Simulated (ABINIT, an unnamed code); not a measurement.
# A GW chain in ABINIT: BaZnBO3F (P-6), part 2 of 3

How does a plane-wave GW calculation on BaZnBO3F (P-6) run from the first input to the gap?

ABINIT 10.8.3; LDA and many-body steps on it, plane waves. Known limits of the many-body steps: not at the basis limit; d shell near the gap, gap tends to lie low; no spin-orbit coupling; coarse k mesh.

So far. Step 2 (Ground state): The gap is indirect, with the least direct gap 0.60 eV higher.

### 3. Bands along the symmetry lines

Level of this step: DFT, LDA, plane waves, norm-conserving pseudopotentials (ABINIT).

Levels along a band path, at the cheap level, show where the edges lie and whether the meshes to come will hold them.

File run.abi:

```
acell 3*1.0 Angstrom
rprim 
  5.065789999979 0.000000000005 0.000000000000
  -2.532894999994 4.387102830216 0.000000000000
  0.000000000000 0.000000000000 4.279990000000
ntypat 5
znucl 56 30 5 8 9
natom 7
typat 1 2 3 4 4 4 5
xred 
  0.000000000000 0.000000000000 0.000000000000
  0.333333333333 0.666666666667 0.500000000000
  0.666666666667 0.333333333333 0.500000000000
  0.386200000000 0.313000000000 0.500000000000
  0.926800000000 0.613800000000 0.500000000000
  0.687000000000 0.073200000000 0.500000000000
  0.333333333333 0.666666666667 0.000000000000
pp_dirpath "pseudos"
pseudos "Ba.upf, Zn.upf, B.upf, O.upf, F.upf"
ecut 36
iscf -2
irdden 1
kptopt 0
nkpt 39
kpt 
  0.00000000 0.00000000 0.00000000
  0.12500000 0.00000000 0.00000000
  0.25000000 0.00000000 0.00000000
  0.37500000 0.00000000 0.00000000
  0.50000000 0.00000000 0.00000000
  0.45833333 0.08333333 0.00000000
  0.41666666 0.16666666 0.00000000
  0.37500000 0.25000000 0.00000000
  0.33333333 0.33333333 0.00000000
  0.25000000 0.25000000 0.00000000
  0.16666666 0.16666666 0.00000000
  0.08333333 0.08333333 0.00000000
  0.00000000 0.00000000 0.00000000
  0.00000000 0.00000000 0.12500000
  0.00000000 0.00000000 0.25000000
  0.00000000 0.00000000 0.37500000
  0.00000000 0.00000000 0.50000000
  0.12500000 0.00000000 0.50000000
  0.25000000 0.00000000 0.50000000
  0.37500000 0.00000000 0.50000000
  0.50000000 0.00000000 0.50000000
  0.45833333 0.08333333 0.50000000
  0.41666666 0.16666666 0.50000000
  0.37500000 0.25000000 0.50000000
  0.33333333 0.33333333 0.50000000
  0.25000000 0.25000000 0.50000000
  0.16666666 0.16666666 0.50000000
  0.08333333 0.08333333 0.50000000
  0.00000000 0.00000000 0.50000000
  0.50000000 0.00000000 0.50000000
  0.50000000 0.00000000 0.37500000
  0.50000000 0.00000000 0.25000000
  0.50000000 0.00000000 0.12500000
  0.50000000 -0.00000000 0.00000000
  0.33333333 0.33333333 0.50000000
  0.33333333 0.33333333 0.37500000
  0.33333333 0.33333333 0.25000000
  0.33333333 0.33333333 0.12500000
  0.33333333 0.33333333 0.00000000
istwfk *1
nband 36
nbdbuf 2
tolwfr 1e-08
nstep 40
prtwf 0
prtvol 0
indata_prefix "in"
outdata_prefix "out"
tmpdata_prefix "tmp"
```

Command:

```
> OMP_NUM_THREADS=1 mpirun -n 4 abinit run.abi > log
```

Numbers of over 12 decimals in the logs are rounded to 6 here.

What it wrote:

```text
.Version 10.8.3 of ABINIT. v10.8.2 released Aug 2026.

 Symmetries : space group P-6 (#174); Bravais hP (primitive hexag.)
[... echo of the input left out ...]
== DATASET  1 ==================================================================
-   mpi_nproc: 4, omp_nthreads: 1 (-1 if OMP is not activated)

--- !DatasetInfo
iteration_state: {dtset: 1, }
dimensions: {natom: 7, nkpt: 39, mband: 36, nsppol: 1, nspinor: 1, nspden: 1, mpw: 6682, }
cutoff_energies: {ecut:  36.0, pawecutdg:  -1.0, }
electrons: {nelect:   5.80000000E+01, charge:   0.00000000E+00, occopt:   1.00000000E+00, tsmear:   1.00000000E-02, }

 Real(R)+Recip(G) space primitive vectors, cartesian coordinates (Bohr,Bohr^-1):
 R(1)=  9.5729557  0.0000000  0.0000000  G(1)=  0.1044609  0.0603106  0.0000000
 R(2)= -4.7864779  8.2904228  0.0000000  G(2)=  0.0000000  0.1206211  0.0000000
 R(3)=  0.0000000  0.0000000  8.0880089  G(3)=  0.0000000  0.0000000  0.1236398
 Unit cell volume ucvol=  6.4189553E+02 bohr^3
 Angles (23,13,12)=  9.00000000E+01  9.00000000E+01  1.20000000E+02 degrees

 getcut: wavevector=  0.0000  0.0000  0.0000  ngfft=  54  54  45
         ecut(hartree)=     36.000   => boxcut(ratio)=   2.01416

--- Pseudopotential description ------------------------------------------------
- Ba Generated using ONCVPSP code by D. R. Hamann
- 56.00000  10.00000  180309                  znucl, zion, pspdat
12 -1012 2 -1 1912                            pspcod,pspxc,lmax,lloc,mmax
     nproj     2     2     2
  pspatm : epsatm=   25.95172157
         --- l  ekb(1:nproj) -->
             0    6.668455    0.685657
             1    5.046948    0.410312
             2    2.551809    0.419281
 pspatm: atomic psp has been read  and splines computed

- Zn Generated using ONCVPSP code by D. R. Hamann
- 30.00000  20.00000  180309                  znucl, zion, pspdat
12 -1012 2 -1 1296                            pspcod,pspxc,lmax,lloc,mmax
     nproj     2     2     2
  pspatm : epsatm=   26.73031766
         --- l  ekb(1:nproj) -->
[...]
pspatm: atomic psp has been read  and splines computed

- B Generated using ONCVPSP code by D. R. Hamann
-  5.00000   3.00000  180309                  znucl, zion, pspdat
12 -1012 1 -1 1498                            pspcod,pspxc,lmax,lloc,mmax
     nproj     2     2     0
  pspatm : epsatm=    3.19369156
         --- l  ekb(1:nproj) -->
[...]
pspatm: atomic psp has been read  and splines computed

- O Generated using ONCVPSP code by D. R. Hamann
-  8.00000   6.00000  201201                  znucl, zion, pspdat
12 -1012 2 -1 926                             pspcod,pspxc,lmax,lloc,mmax
     nproj     2     2     1
  pspatm : epsatm=    6.27558587
         --- l  ekb(1:nproj) -->
[...]
2   -1.033686
 pspatm: atomic psp has been read  and splines computed

- F Generated using ONCVPSP code by D. R. Hamann
[...]
Non-SCF case, kpt   38 (  0.33333  0.33333  0.12500), residuals and eigenvalues=
[...]
Non-SCF case, kpt   39 (  0.33333  0.33333  0.00000), residuals and eigenvalues=
[...]
4.2502E-02  5.3543E-02  6.7256E-02  8.9840E-02  1.1576E-01  2.9663E-01
  3.4301E-01  3.6963E-01  3.7540E-01  4.0937E-01  4.1666E-01  4.2332E-01

--- !ResultsGS
iteration_state: {dtset: 1, }
comment   : Summary of ground state results
lattice_vectors:
- [  9.5729557,   0.0000000,   0.0000000, ]
- [ -4.7864779,   8.2904228,   0.0000000, ]
- [  0.0000000,   0.0000000,   8.0880089, ]
lattice_lengths: [   9.57296,    9.57296,    8.08801, ]
lattice_angles: [ 90.000,  90.000, 120.000, ] # degrees, (23, 13, 12)
lattice_volume:   6.4189553E+02
convergence: {deltae:  0.000E+00, res2:  0.000E+00, residm:  9.977E-09, diffor:  0.000E+00, }
etotal    :  -3.14497735E+02
entropy   :   0.00000000E+00
fermie    :   1.15760565E-01
cartesian_stress_tensor: null
pressure_GPa: null
xred      :
- [  0.0000E+00,   0.0000E+00,   0.0000E+00, Ba]
- [  3.3333E-01,   6.6667E-01,   5.0000E-01, Zn]
- [  6.6667E-01,   3.3333E-01,   5.0000E-01,  B]
- [  3.8620E-01,   3.1300E-01,   5.0000E-01,  O]
- [  9.2680E-01,   6.1380E-01,   5.0000E-01,  O]
- [  6.8700E-01,   7.3200E-02,   5.0000E-01,  O]
- [  3.3333E-01,   6.6667E-01,   0.0000E+00,  F]
cartesian_forces: null
force_length_stats: {min: null, max: null, mean: null, }

 Integrated electronic density in atomic spheres:
 ------------------------------------------------
 Atom  Sphere_radius  Integrated_density
[...]
================================================================================

 ----iterations are completed or convergence reached----

 Mean square residual over all n,k,spin=   58.010E-10; max=  99.772E-10
 reduced coordinates (array xred) for    7 atoms
[...]
0.687000000000      0.073200000000      0.500000000000
       0.333333333333      0.666666666667      0.000000000000

 cartesian coordinates (angstrom) at end:
[...]
length scales=  1.889726125908  1.889726125908  1.889726125908 bohr
              =  1.000000000000  1.000000000000  1.000000000000 angstroms
 prteigrs : about to open file out_EIG
 Eigenvalues (hartree) for nkpt=  39  k points:
 kpt#   1, nband= 36, wtk=  1.00000, kpt=  0.0000  0.0000  0.0000 (reduced coord)
[...]
kpt#   2, nband= 36, wtk=  1.00000, kpt=  0.1250  0.0000  0.0000 (reduced coord)
[...]
kpt#   3, nband= 36, wtk=  1.00000, kpt=  0.2500  0.0000  0.0000 (reduced coord)
[...]
kpt#  38, nband= 36, wtk=  1.00000, kpt=  0.3333  0.3333  0.1250 (reduced coord)
[...]
0.38040    0.40093    0.42215    0.42723
 kpt#  39, nband= 36, wtk=  1.00000, kpt=  0.3333  0.3333  0.0000 (reduced coord)
[...]
-0.04227   -0.04179   -0.01907   -0.01366   -0.01326   -0.00130    0.00235    0.00885
   0.04250    0.05354    0.06726    0.08984    0.11576    0.29663    0.34301    0.36963
   0.37540    0.40937    0.41666    0.42332

== END DATASET(S) ==============================================================
================================================================================

 -outvars: echo values of variables after computation  --------
            nband          36
             nkpt          39
          spgroup         174
 [... the other variables as echoed above ...]

 Calculation completed.
```

This step gave:

```
gap                        : 3.590 eV
k of the valence top       : 0.3333, 0.3333, 0
k of the conduction bottom : 0, 0, 0
least direct gap           : 4.188 eV
```

The gap is 3.590 eV, as in the run before at this level.

The electronic bands at the labelled points (eV, zero at the top of the highest filled band):

```csv
point,band 26,band 27,band 28,band 29,band 30,band 31,band 32,band 33
Γ,-1.26,-1.26,-0.60,-0.60,3.59,6.00,6.82,6.82
M,-1.47,-1.30,-0.79,-0.15,4.95,6.03,6.87,7.24
K,-1.69,-1.32,-0.71,0.00,4.92,6.18,6.91,7.07
Γ,-1.26,-1.26,-0.60,-0.60,3.59,6.00,6.82,6.82
A,-0.85,-0.74,-0.74,-0.11,5.37,6.58,7.09,7.30
L,-1.38,-1.02,-0.89,-0.16,5.58,6.35,6.59,7.30
H,-1.28,-1.10,-0.81,-0.18,5.63,6.26,6.45,7.03
A,-0.85,-0.74,-0.74,-0.11,5.37,6.58,7.09,7.30
jump to L,-1.38,-1.02,-0.89,-0.16,5.58,6.35,6.59,7.30
M,-1.47,-1.30,-0.79,-0.15,4.95,6.03,6.87,7.24
jump to H,-1.28,-1.10,-0.81,-0.18,5.63,6.26,6.45,7.03
K,-1.69,-1.32,-0.71,0.00,4.92,6.18,6.91,7.07
```

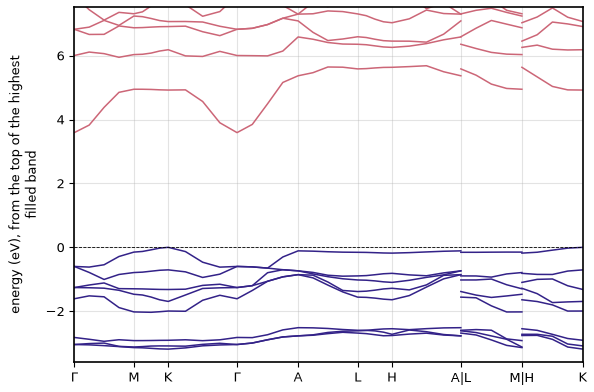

Electronic bands along the path; lines of filled and empty bands in two colours.

### 4. Empty states on the mesh, 3×3×2 mesh, 201 bands

The sums over transitions need many empty states on a uniform mesh; this step solves for them.

File run.abi:

```
acell 3*1.0 Angstrom
rprim 
  5.065789999979 0.000000000005 0.000000000000
  -2.532894999994 4.387102830216 0.000000000000
  0.000000000000 0.000000000000 4.279990000000
ntypat 5
znucl 56 30 5 8 9
natom 7
typat 1 2 3 4 4 4 5
xred 
  0.000000000000 0.000000000000 0.000000000000
  0.333333333333 0.666666666667 0.500000000000
  0.666666666667 0.333333333333 0.500000000000
  0.386200000000 0.313000000000 0.500000000000
  0.926800000000 0.613800000000 0.500000000000
  0.687000000000 0.073200000000 0.500000000000
  0.333333333333 0.666666666667 0.000000000000
pp_dirpath "pseudos"
pseudos "Ba.upf, Zn.upf, B.upf, O.upf, F.upf"
ecut 36
ngkpt 3 3 2
nshiftk 1
shiftk 0 0 0
kptopt 1
chksymbreak 0
iscf -2
irdden 1
istwfk *1
nband 201
nbdbuf 18
tolwfr 1e-09
nstep 60
prtvol 0
indata_prefix "in"
outdata_prefix "out"
tmpdata_prefix "tmp"
```

What it wrote:

```text
.Version 10.8.3 of ABINIT. v10.8.2 released Aug 2026.

 Symmetries : space group P-6 (#174); Bravais hP (primitive hexag.)
[... echo of the input left out ...]
== DATASET  1 ==================================================================
-   mpi_nproc: 4, omp_nthreads: 1 (-1 if OMP is not activated)

--- !DatasetInfo
iteration_state: {dtset: 1, }
dimensions: {natom: 7, nkpt: 6, mband: 201, nsppol: 1, nspinor: 1, nspden: 1, mpw: 6682, }
cutoff_energies: {ecut:  36.0, pawecutdg:  -1.0, }
electrons: {nelect:   5.80000000E+01, charge:   0.00000000E+00, occopt:   1.00000000E+00, tsmear:   1.00000000E-02, }

 Real(R)+Recip(G) space primitive vectors, cartesian coordinates (Bohr,Bohr^-1):
 R(1)=  9.5729557  0.0000000  0.0000000  G(1)=  0.1044609  0.0603106  0.0000000
 R(2)= -4.7864779  8.2904228  0.0000000  G(2)=  0.0000000  0.1206211  0.0000000
 R(3)=  0.0000000  0.0000000  8.0880089  G(3)=  0.0000000  0.0000000  0.1236398
 Unit cell volume ucvol=  6.4189553E+02 bohr^3
 Angles (23,13,12)=  9.00000000E+01  9.00000000E+01  1.20000000E+02 degrees

 getcut: wavevector=  0.0000  0.0000  0.0000  ngfft=  54  54  45
         ecut(hartree)=     36.000   => boxcut(ratio)=   2.01416

--- Pseudopotential description ------------------------------------------------
- Ba Generated using ONCVPSP code by D. R. Hamann
- 56.00000  10.00000  180309                  znucl, zion, pspdat
12 -1012 2 -1 1912                            pspcod,pspxc,lmax,lloc,mmax
     nproj     2     2     2
  pspatm : epsatm=   25.95172157
         --- l  ekb(1:nproj) -->
             0    6.668455    0.685657
             1    5.046948    0.410312
             2    2.551809    0.419281
 pspatm: atomic psp has been read  and splines computed

- Zn Generated using ONCVPSP code by D. R. Hamann
- 30.00000  20.00000  180309                  znucl, zion, pspdat
12 -1012 2 -1 1296                            pspcod,pspxc,lmax,lloc,mmax
     nproj     2     2     2
  pspatm : epsatm=   26.73031766
         --- l  ekb(1:nproj) -->
[...]
pspatm: atomic psp has been read  and splines computed

- B Generated using ONCVPSP code by D. R. Hamann
-  5.00000   3.00000  180309                  znucl, zion, pspdat
12 -1012 1 -1 1498                            pspcod,pspxc,lmax,lloc,mmax
     nproj     2     2     0
  pspatm : epsatm=    3.19369156
         --- l  ekb(1:nproj) -->
[...]
pspatm: atomic psp has been read  and splines computed

- O Generated using ONCVPSP code by D. R. Hamann
-  8.00000   6.00000  201201                  znucl, zion, pspdat
12 -1012 2 -1 926                             pspcod,pspxc,lmax,lloc,mmax
     nproj     2     2     1
  pspatm : epsatm=    6.27558587
         --- l  ekb(1:nproj) -->
[...]
2   -1.033686
 pspatm: atomic psp has been read  and splines computed

- F Generated using ONCVPSP code by D. R. Hamann
[...]
1.02E-10  9.85E-11  4.99E-10  6.30E-10  2.13E-10  3.91E-10  9.80E-10  4.27E-10
[...]
7.51E-04
 -4.3764E+00 -2.7094E+00 -2.7090E+00 -2.7090E+00 -8.0892E-01 -6.6316E-01
 -5.5770E-01 -5.0234E-01 -5.0234E-01 -2.6372E-01 -2.6372E-01 -2.5886E-01
 -1.1864E-01 -7.6719E-02 -7.6719E-02 -4.5189E-02 -4.3380E-02 -4.3380E-02
[...]
2.8827E+00  2.8956E+00  2.8956E+00  2.9106E+00  2.9202E+00  2.9202E+00
  2.9268E+00  2.9268E+00  2.9833E+00  2.9833E+00  2.9998E+00  3.0226E+00
[...]
prteigrs : prtvol=0 or 1, do not print more k-points.

--- !ResultsGS
iteration_state: {dtset: 1, }
comment   : Summary of ground state results
lattice_vectors:
- [  9.5729557,   0.0000000,   0.0000000, ]
- [ -4.7864779,   8.2904228,   0.0000000, ]
- [  0.0000000,   0.0000000,   8.0880089, ]
lattice_lengths: [   9.57296,    9.57296,    8.08801, ]
lattice_angles: [ 90.000,  90.000, 120.000, ] # degrees, (23, 13, 12)
lattice_volume:   6.4189553E+02
convergence: {deltae:  0.000E+00, res2:  0.000E+00, residm:  9.978E-10, diffor:  0.000E+00, }
etotal    :  -3.14497735E+02
entropy   :   0.00000000E+00
fermie    :   1.15760565E-01
cartesian_stress_tensor: null
pressure_GPa: null
xred      :
- [  0.0000E+00,   0.0000E+00,   0.0000E+00, Ba]
- [  3.3333E-01,   6.6667E-01,   5.0000E-01, Zn]
- [  6.6667E-01,   3.3333E-01,   5.0000E-01,  B]
- [  3.8620E-01,   3.1300E-01,   5.0000E-01,  O]
- [  9.2680E-01,   6.1380E-01,   5.0000E-01,  O]
- [  6.8700E-01,   7.3200E-02,   5.0000E-01,  O]
- [  3.3333E-01,   6.6667E-01,   0.0000E+00,  F]
cartesian_forces: null
force_length_stats: {min: null, max: null, mean: null, }

 Integrated electronic density in atomic spheres:
 ------------------------------------------------
 Atom  Sphere_radius  Integrated_density
[...]
================================================================================

 ----iterations are completed or convergence reached----

 Mean square residual over all n,k,spin=   49.173E-11; max=  99.782E-11
 reduced coordinates (array xred) for    7 atoms
[...]
0.687000000000      0.073200000000      0.500000000000
       0.333333333333      0.666666666667      0.000000000000

 cartesian coordinates (angstrom) at end:
    1      0.000000     0.000000     0.000000
    2     -3e-12     2.924735     2.139995
    3      2.532895     1.462368     2.139995
    4      1.163612     1.373163     2.139995
    5      3.140283     2.692804     2.139995
    6      3.294790     0.321136     2.139995
    7     -3e-12     2.924735     0.000000
 length scales=  1.889726125908  1.889726125908  1.889726125908 bohr
              =  1.000000000000  1.000000000000  1.000000000000 angstroms
 prteigrs : about to open file out_EIG
 Eigenvalues (hartree) for nkpt=   6  k points:
 kpt#   1, nband=201, wtk=  0.05556, kpt=  0.0000  0.0000  0.0000 (reduced coord)
[...]
2.87075    2.88273    2.88273    2.89557    2.89557    2.91056    2.92021    2.92021
   2.92681    2.92681    2.98329    2.98331    2.99979    3.02264    3.02441    3.03170
   3.04218
 prteigrs : prtvol=0 or 1, do not print more k-points.

== END DATASET(S) ==============================================================
================================================================================

 -outvars: echo values of variables after computation  --------
            nband         201
             nkpt           6
          spgroup         174
 [... the other variables as echoed above ...]

 Calculation completed.
```

Numbers from this step:

```yaml
gap: 3.590 eV
k_of_the_valence_top: 0.3333, 0.3333, 0
k_of_the_conduction_bottom: 0, 0, 0
least_direct_gap: 4.188 eV
k_points_computed: 6
lowest_point_of_the_top_converged_band_above_the_valence_top: 72.0715 eV
```

On this mesh the gap is 3.590 eV.

### 5. Screening, 3×3×2 mesh, 183 bands, screening to 176.9 eV

The RPA dielectric matrix is built and inverted for each q.

This step: RPA screening on LDA, plane waves, norm-conserving pseudopotentials.

run.abi: that of step 4 with these lines changed.

```diff
@@ -25,10 +25,11 @@
 chksymbreak 0
-iscf -2
-irdden 1
 istwfk *1
-nband 201
-nbdbuf 18
-tolwfr 1e-09
-nstep 60
-prtvol 0
+occopt 1
+irdwfk 1
+optdriver 3
+nband 183
+ecuteps 6.5
+inclvkb 2
+awtr 1
+symchi 1
 indata_prefix "in"
```

What it wrote:

```text
.Version 10.8.3 of ABINIT. v10.8.2 released Aug 2026.

 Symmetries : space group P-6 (#174); Bravais hP (primitive hexag.)
[... echo of the input left out ...]
== DATASET  1 ==================================================================
-   mpi_nproc: 4, omp_nthreads: 1 (-1 if OMP is not activated)

--- !DatasetInfo
iteration_state: {dtset: 1, }
dimensions: {natom: 7, nkpt: 6, mband: 183, nsppol: 1, nspinor: 1, nspden: 1, mpw: 6682, }
cutoff_energies: {ecut:  36.0, pawecutdg:  -1.0, }
electrons: {nelect:   5.80000000E+01, charge:   0.00000000E+00, occopt:   1.00000000E+00, tsmear:   1.00000000E-02, }

 SCREENING: Calculation of the susceptibility and dielectric matrices

 Based on a program developped by R.W. Godby, V. Olevano, G. Onida, and L. Reining.
 Incorporated in ABINIT by V. Olevano, G.-M. Rignanese, and M. Torrent.
.Using double precision arithmetic ; gwpc =  8

[... cell and pseudopotentials left out ...]
--------------------------------------------------------------------------------

 ==== K-mesh for the wavefunctions ====
 Number of points in the irreducible wedge :     6
[... list of points left out ...]
 Together with  6 symmetry operations and time-reversal symmetry
 yields    18 points in the full Brillouin Zone.

 ==== Q-mesh for the screening function ====
 Number of points in the irreducible wedge :     6
[... list of points left out ...]
 Together with  6 symmetry operations and time-reversal symmetry
 yields    18 points in the full Brillouin Zone.

 setmesh: FFT mesh size selected  =    32x   32x   32
          total number of points  =        32768

 vcoul_init : cutoff-mode = AUXILIARY_FUNCTION
 q-points for optical limit:   1
     1)      0.000010    0.000020    0.000030

- screening: taking advantage of time-reversal symmetry
- Maximum band index for partially occupied states nbvw = 29
- Remaining bands to be divided among processors   nbcw = 154
- Number of bands treated by each node ~38

 Number of electrons calculated from density =   58.0000; Expected =   58.0000
 average of density, n =  0.090357
 r_s =    1.3824
 omega_plasma =   28.9960 [eV]

 calculating chi0 at frequencies [eV] :
  1    0.000000E+00    0.000000E+00
  2    0.000000E+00    2.899596E+01

--------------------------------------------------------------------------------
  q-point number  1        q = ( 0.000000, 0.000000, 0.000000) [r.l.u.]
--------------------------------------------------------------------------------
[... chi0 elements left out ...]
 For q-point:  0.000010 0.000020 0.000030
  dielectric constant =   2.9172
  dielectric constant without local fields =   3.2292

  Average fulfillment of the sum rule on Im[epsilon] for q-point    1 :     55.06  [%]
[... wings left out ...]
  q-point number  2        q = ( 0.333333, 0.000000, 0.000000) [r.l.u.]
--------------------------------------------------------------------------------
[... chi0 elements left out ...]
  Average fulfillment of the sum rule on Im[epsilon] for q-point    2 :     61.67  [%]

 [... 4 further q-points ...]
```

Numbers from this step:

- ε∞ with local fields, on this mesh, along the program's q direction: 2.917
- the same without local fields: 3.229
- plasma frequency: 29.00 eV
- plane waves in the screening matrix: 525

Local fields lower ε∞ by 10 %. On a Γ-centred mesh this coarse the value itself is usually too large, while a short band sum pulls it down.

(Continued in part 3 of 3.)

[Paths, hosts, dates, memory and timing lines, banners, echoed tables and standing remarks are left out of the program output.]

[Logs are printed without paths, hosts, clocks, repeated set-up lines and the standing remarks that a program may print on its own settings, such as how far it seeks lower states.]

[Runs of the session that timed out or met a known fault of the program may be left out.]

[Hosts, paths, dates, database ids (printed as entryN), source tags and the programs' standing remarks are cut or masked in the printed files.]

[G0W0 gaps are taken among the corrected bands and points alone; a level outside them can change the order at an edge.]

[Where the unnamed code stands beside ABINIT at settings called matched, ABINIT's density can come from a denser mesh and the files from another edition; pairs whose starting gaps differed by over 0.03 eV were left out, so agreement reads better than it is.]
